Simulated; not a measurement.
# Geometry relaxation, with input and output: W2Si (part 1 of 2)

The run: geometry relaxation of W2Si (I4/mcm, 12 atoms in the cell). Method and program: DFT r2SCAN, scalar-relativistic, plane waves, PAW, no spin polarisation.

The structure derives from a Materials Project entry. It belongs to a series of runs on one base structure; here: 8 of 8 Ta sites taken by W, cell and atoms relaxed. Figures and captions count atoms from 1; the log counts them from 0 in places.

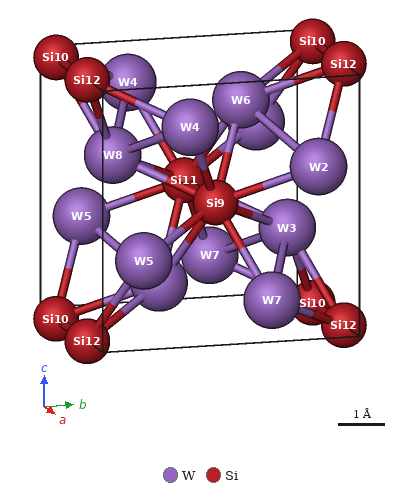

The starting structure (ball-and-stick view of the cell of the calculation, seen slightly off an axis; atoms are numbered from 1 in the order of the input). An atom can appear more than once, as a periodic image.

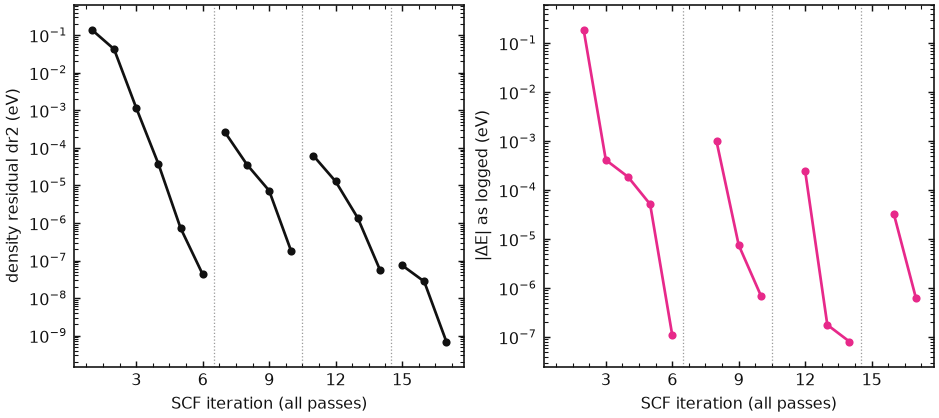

Convergence of the self-consistent field: density residual dr2 and size of the energy change against the SCF iteration. The dotted lines part the SCF passes of the relaxation: geometry steps, rejected trials and re-solves on a re-selected basis. The passes take 6, 4, 4 and 3 iterations.

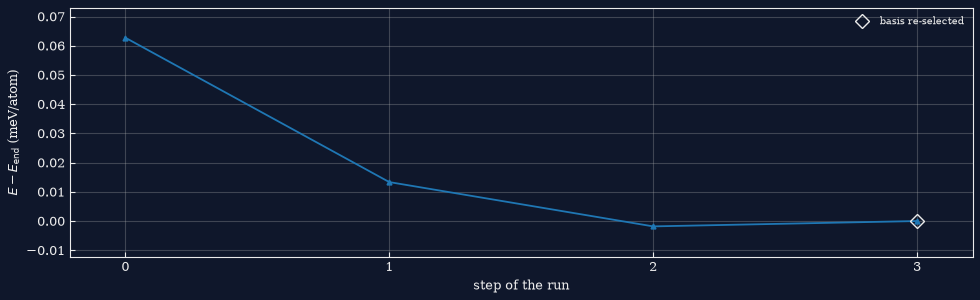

Progress of the relaxation, step by step (the first geometry is step 0 here and step 1 in the log). The energy falls by 0.1 meV per atom in 2 geometry steps. The largest force component goes from 0.0023 to 0.0024 eV/Å. The pressure goes from −0.06 to 0.03 GPa. The atoms keep their places relative to the cell (all moves are under 0.005 Å). Among the contacts that change: Si10–Si12 2.449 → 2.444 Å. The space group stays I4/mcm (No. 140). A last SCF at the same geometry on a re-selected plane-wave basis shifts the energy by +0.0 meV per atom. (Atoms are counted from 1 in the order of the input.)

These pictures come from the run below.

The input:
```yaml
crystal:
  lattice:
    - [0.0, 0.0, 4.897561209]
    - [5.9429529449, 0.0, 0.0]
    - [0.0, 5.9429529449, 0.0]
  atoms:
    - { symbol: W, position: [0.5, 0.3404695724, 0.1595304276] }
    - { symbol: W, position: [0.0, 0.8404695724, 0.6595304276] }
    - { symbol: W, position: [0.5, 0.8404695724, 0.3404695724] }
    - { symbol: W, position: [1.0, 0.3404695724, 0.8404695724] }
    - { symbol: W, position: [0.0, 0.1595304276, 0.3404695724] }
    - { symbol: W, position: [0.5, 0.6595304276, 0.8404695724] }
    - { symbol: W, position: [0.0, 0.6595304276, 0.1595304276] }
    - { symbol: W, position: [0.5, 0.1595304276, 0.6595304276] }
    - { symbol: Si, position: [0.75, 0.5, 0.5] }
    - { symbol: Si, position: [0.25, 0.0, 0.0] }
    - { symbol: Si, position: [0.25, 0.5, 0.5] }
    - { symbol: Si, position: [0.75, 0.0, 0.0] }
basis:
  ecutwfc: 500
kpoints:
  mp_grid: { grid: [8, 6, 6] }
hamiltonian:
  xc: r2scan
scf:
  occupations: { method: gaussian, width: 0.1 }
output:
  forces: true
  stress: true
  eigenvalues: true
relax:
  adjacent_minimum: "off"
  f_tol: 0.015
  max_steps: 60
  cell: { stress_tol: 0.15 }
```

Command:
```bash
dft run input.yaml --threads 2 --pin off --max-ram 5120MiB --backend cpu --events-out ev --progress --plain --runs-dir out
```

Output:
```
Engine: dft, x86_64-unknown-linux-gnu
Pseudopotentials: kind: paw
Pseudopotential: W, paw, valence charge 14, recommended cutoff 500 eV (meta_gga), W.paw
Pseudopotential: Si, paw, valence charge 4, recommended cutoff 500 eV (meta_gga), Si.paw
Functional definition: r2SCAN
  parameter k0 = 0.174
  parameter k1 = 0.065
  parameter a1 = 4.9479
  exchange = r2scan_x(k0 = k0, k1 = k1, a1 = a1)
  correlation = r2scan_c
Crystal: 12 atoms, lattice volume = 172.975 Å³
Basis set: ecut = 500 eV, 4357 PW (Γ), exchange–correlation on 144×180×180 points (64 copies of the dense FFT grid, shifted against one another)
Bands: 77, of which v1, the nominal top of the filled ones, is band 64 counted from 1 (63 counted from 0)
Symmetry: 32 space group operations
Space group: I4/mcm (ITA 140), of the structure as read, at distance tolerance 5.6e-5 Å
k-points: 50 of 288
Non-local potential: W, projectors of the file, l = 0: 3, l = 1: 2, l = 2: 2, l = 3: 1
Non-local potential: Si, projectors of the file, l = 0: 2, l = 1: 2, l = 2: 2
PAW form: soft (Blöchl's): semilocal exchange-correlation on the pseudo side does not see the compensation charge
PAW frozen core: W, regenerated for the run's functional (the file was generated under x = pbe(κ = 0.804, μ = 0.2195149727645171), c = pbe(β = 0.06672455060314922))
PAW frozen core: Si, regenerated for the run's functional (the file was generated under x = pbe(κ = 0.804, μ = 0.2195149727645171), c = pbe(β = 0.06672455060314922))
PAW one-centre angular grid: W, 590 points (default); XC on 160 Gauss nodes
PAW one-centre angular grid: Si, 302 points (default); XC on 160 Gauss nodes
Initial density: superposition of atomic densities (neutral atoms: chi_scale 0, normalization atom), corrected by the library's trained network
Initial wavefunctions: pseudopotential atomic-orbital guess
Functional: x = r2scan, c = r2scan; τ floored in thin density (d = 2e-4 eV/Å³)
SCF iter   1: F=—  HF=-85736.131691 eV  |F-HF|=—  |Δ(HF+E_count)|=         —  Δρ=8.09e-3  dr2=1.39e-1  dr2_τ=4.55e-1  ethr=1.77e-3  ⟨swp⟩=6.1  Hψ=15540  notcnv=0
preconditioner: auto → Kerker (q_TF=auto, 2.595 Å⁻¹)  [metal: Δε(μ)=0.012 eV  Ē_g=6.265 eV  σ=0.100 eV  W_gap=0.07  n_scr=48 (ndim 8)  ℏωp=22.6 eV  f_vac=0.000  D(μ)=6.00/eV (n_scr^D=46)]
SCF iter   2: F=—  HF=-85736.319173 eV  |F-HF|=—  |Δ(HF+E_count)|=   1.87e-1  Δρ=5.11e-3  dr2=4.25e-2  dr2_τ=1.19e-3  ethr=1.09e-4  ⟨swp⟩=2.0  Hψ=6044  notcnv=0  defer=16
SCF iter   3: F=—  HF=-85736.319586 eV  |F-HF|=—  |Δ(HF+E_count)|=   4.13e-4  Δρ=7.74e-4  dr2=1.16e-3  dr2_τ=2.09e-4  ethr=3.32e-5  ⟨swp⟩=2.0  Hψ=5226  notcnv=0  defer=16
SCF iter   4: F=—  HF=-85736.319399 eV  |F-HF|=—  |Δ(HF+E_count)|=   1.87e-4  Δρ=1.54e-4  dr2=3.75e-5  dr2_τ=2.77e-6  ethr=9.09e-7  ⟨swp⟩=2.0  Hψ=5242  notcnv=0  defer=16
SCF iter   5: F=—  HF=-85736.319347 eV  |F-HF|=—  |Δ(HF+E_count)|=   5.16e-5  Δρ=2.07e-5  dr2=7.35e-7  dr2_τ=1.16e-7  ethr=2.93e-8  ⟨swp⟩=2.7  Hψ=6749  notcnv=0  defer=16
SCF iter   6: F=-85736.319347 eV  HF=-85736.319347 eV  |F-HF|=3.22e-9  |Δ(HF+E_count)|=   1.09e-7  Δρ=5.57e-6  dr2=4.28e-8  dr2_τ=2.27e-9  ethr=7.81e-11  ⟨swp⟩=11.2  Hψ=17620  notcnv=0
SCF 1 converged in 6 iterations: F = -85736.319347 eV  dr2 = 4.28e-8
  greatest PAW one-centre occupation: 0.999 electrons in one spin orbital (limit 2), on the W atom at site 7 (counted from 0), in its partial waves of l = 0
relax step   1: F+E_penalty+E_count = -85736.31934707 eV  Δ(F+E_penalty+E_count) = +0.000e0 eV  max|allowed force component| = 2.277e-3 eV/Å  Δτ_max = 0.0000 Å  P = -0.061 GPa  Ω = 172.975 Å³  (6 SCF iters, dr2 threshold 1.00e-7 eV, accepted)
Crystal: 12 atoms, lattice volume = 172.924 Å³
Initial density: handed on by an earlier stage of this run
Initial wavefunctions: those handed on with the density
iter 1 solved again at ethr=1.74e-7 eV; its pass at ethr=3.10e-3 eV (dr2=2.22e-4 eV) is discarded
SCF iter   1: F=—  HF=-85736.318948 eV  |F-HF|=—  |Δ(HF+E_count)|=         —  Δρ=4.28e-4  dr2=2.63e-4  dr2_τ=1.47e-3  ethr=1.74e-7  ⟨swp⟩=3.0  Hψ=18293  notcnv=0
preconditioner: auto → Kerker (q_TF=auto, 2.595 Å⁻¹)  [metal: Δε(μ)=0.008 eV  Ē_g=6.303 eV  σ=0.100 eV  W_gap=0.05  n_scr=48 (ndim 8)  ℏωp=22.6 eV  f_vac=0.000  D(μ)=5.90/eV (n_scr^D=46)]
SCF iter   2: F=—  HF=-85736.319932 eV  |F-HF|=—  |Δ(HF+E_count)|=   9.84e-4  Δρ=1.90e-4  dr2=3.58e-5  dr2_τ=4.40e-6  ethr=1.74e-7  ⟨swp⟩=2.0  Hψ=6665  notcnv=0
SCF iter   3: F=—  HF=-85736.319940 eV  |F-HF|=—  |Δ(HF+E_count)|=   7.54e-6  Δρ=7.96e-5  dr2=7.25e-6  dr2_τ=5.32e-7  ethr=2.80e-8  ⟨swp⟩=2.3  Hψ=4678  notcnv=0
SCF iter   4: F=-85736.319940 eV  HF=-85736.319940 eV  |F-HF|=2.52e-8  |Δ(HF+E_count)|=   7.04e-7  Δρ=1.07e-5  dr2=1.74e-7  dr2_τ=8.43e-9  ethr=6.15e-10  ⟨swp⟩=5.2  Hψ=16260  notcnv=0
SCF 2 converged in 4 iterations: F = -85736.319940 eV  dr2 = 1.74e-7
relax step   2: F+E_penalty+E_count = -85736.31994028 eV  Δ(F+E_penalty+E_count) = -5.932e-4 eV  max|allowed force component| = 1.403e-2 eV/Å  Δτ_max = 0.0000 Å  P = -0.021 GPa  Ω = 172.924 Å³  energy of the carried Pulay correction = +2.774e-5 eV  (4 SCF iters, dr2 threshold 7.88e-7 eV, accepted)
Crystal: 12 atoms, lattice volume = 172.900 Å³
Basis set: ecut = 500 eV, 4373 PW (Γ), exchange–correlation on 144×180×180 points (64 copies of the dense FFT grid, shifted against one another)
iter 1 solved again at ethr=4.81e-8 eV; its pass at ethr=3.10e-3 eV (dr2=6.16e-5 eV) is discarded
SCF iter   1: F=—  HF=-85736.319879 eV  |F-HF|=—  |Δ(HF+E_count)|=         —  Δρ=1.82e-4  dr2=6.16e-5  dr2_τ=6.54e-4  ethr=4.81e-8  ⟨swp⟩=3.1  Hψ=17089  notcnv=0
preconditioner: auto → Kerker (q_TF=auto, 2.595 Å⁻¹)  [metal: Δε(μ)=0.029 eV  Ē_g=6.303 eV  σ=0.100 eV  W_gap=0.16  n_scr=48 (ndim 8)  ℏωp=22.6 eV  f_vac=0.000  D(μ)=5.94/eV (n_scr^D=46)]
SCF iter   2: F=—  HF=-85736.320122 eV  |F-HF|=—  |Δ(HF+E_count)|=   2.43e-4  Δρ=9.26e-5  dr2=1.28e-5  dr2_τ=5.87e-7  ethr=4.81e-8  ⟨swp⟩=2.0  Hψ=6668  notcnv=0
SCF iter   3: F=—  HF=-85736.320122 eV  |F-HF|=—  |Δ(HF+E_count)|=   1.78e-7  Δρ=2.77e-5  dr2=1.36e-6  dr2_τ=1.38e-7  ethr=9.97e-9  ⟨swp⟩=2.0  Hψ=5028  notcnv=0
SCF iter   4: F=-85736.320122 eV  HF=-85736.320122 eV  |F-HF|=2.09e-8  |Δ(HF+E_count)|=   8.10e-8  Δρ=5.38e-6  dr2=5.69e-8  dr2_τ=3.08e-9  ethr=7.58e-11  ⟨swp⟩=4.1  Hψ=15776  notcnv=0
SCF 3 converged in 4 iterations: F = -85736.320122 eV  dr2 = 5.69e-8
relax step   3: F+E_penalty+E_count = -85736.32012232 eV  Δ(F+E_penalty+E_count) = -1.820e-4 eV  max|allowed force component| = 2.385e-3 eV/Å  Δτ_max = 0.0007 Å  P = +0.033 GPa  Ω = 172.900 Å³  energy of the carried Pulay correction = +3.703e-5 eV  (4 SCF iters, dr2 threshold 9.70e-8 eV, accepted)
Initial wavefunctions: pseudopotential atomic-orbital guess (no wavefunctions were taken with the density)
iter 1 solved again at ethr=2.20e-7 eV; its pass at ethr=3.10e-3 eV (dr2=2.81e-4 eV) is discarded
SCF iter   1: F=—  HF=-85736.320132 eV  |F-HF|=—  |Δ(HF+E_count)|=         —  Δρ=2.23e-5  dr2=7.46e-8  dr2_τ=8.50e-8  ethr=2.20e-7  ⟨swp⟩=3.7  Hψ=24968  notcnv=0
eigensolver tolerance schedule: the retry pair's looser diagonalisation over-reported the residual by 3765.51 of it (diagonalisation noise at 0.36 of the residual, at the tolerance the schedule requests for it); recorded, not acted on — ethr = c·dr2/N_el stays at c = 1.0e-1
preconditioner: auto → Kerker (q_TF=auto, 2.595 Å⁻¹)  [metal: Δε(μ)=0.029 eV  Ē_g=6.304 eV  σ=0.100 eV  W_gap=0.16  n_scr=48 (ndim 8)  ℏωp=22.6 eV  f_vac=0.000  D(μ)=5.94/eV (n_scr^D=46)]
SCF iter   2: F=—  HF=-85736.320099 eV  |F-HF|=—  |Δ(HF+E_count)|=   3.30e-5  Δρ=1.14e-5  dr2=2.76e-8  dr2_τ=4.34e-8  ethr=5.83e-11  ⟨swp⟩=3.2  Hψ=8659  notcnv=0
SCF iter   3: F=-85736.320100 eV  HF=-85736.320100 eV  |F-HF|=4.35e-9  |Δ(HF+E_count)|=   6.26e-7  Δρ=1.10e-6  dr2=6.92e-10  dr2_τ=5.11e-10  ethr=1.00e-12  ⟨swp⟩=7.0  Hψ=18673  notcnv=0
SCF 4 converged in 3 iterations: F = -85736.320100 eV  dr2 = 6.92e-10
  greatest PAW one-centre occupation: 0.999 electrons in one spin orbital (limit 2), on the W atom at site 5 (counted from 0), in its partial waves of l = 0
relax step   4: F+E_penalty+E_count = -85736.32009986 eV  Δ(F+E_penalty+E_count) = +2.246e-5 eV  max|allowed force component| = 2.356e-3 eV/Å  Δτ_max = 0.0000 Å  P = +0.033 GPa  Ω = 172.900 Å³  stress off target by 3.49e-2 GPa  SCF on the basis re-selected at this cell (its energy is not comparable with the rows above)  (3 SCF iters)
basis re-selected at this cell: Δ(F+E_penalty+E_count) = +2.246e-5 eV, ΔP = -0.000 GPa vs the last step (what re-selecting the basis moved, of the pressure what is left beyond the Pulay correction that the steps carried, after the strain that the cell walked since its last selection, with what the two solves' SCF thresholds leave and, on support functions, any second-order correction that the steps lacked; it is no measure of the basis error at this ecutwfc). This SCF's stress stands 3.49e-2 GPa from its target on what of the cell is left free (relax.cell.stress_tol is 1.50e-1 GPa) and its largest allowed force component is 2.36e-3 eV/Å (relax.f_tol is 1.50e-2 eV/Å): within both
SCF converged after 3 iterations
Free energy (F): -85736.320100 eV
Harris-Foulkes:  -85736.320100 eV  (|F-HF|=4.35e-9)
Internal energy: -85736.290412 eV  (E = F + TS)
E sigma→0 (E₀):  -85736.305256 eV
Entropy (-TS):   -0.029688 eV (-2.474 meV/atom)
Fermi energy:    20.131537 eV
```

Time and hardware: the r2SCAN cell relaxation behind this (12 atoms in its input) took 2.8 min of wall time on 2 threads of Intel Xeon Platinum 8259CL (Skylake/Cascade Lake), with a peak memory of 1.2 GiB. The host was shared, so the time is rough. The program was a development build.
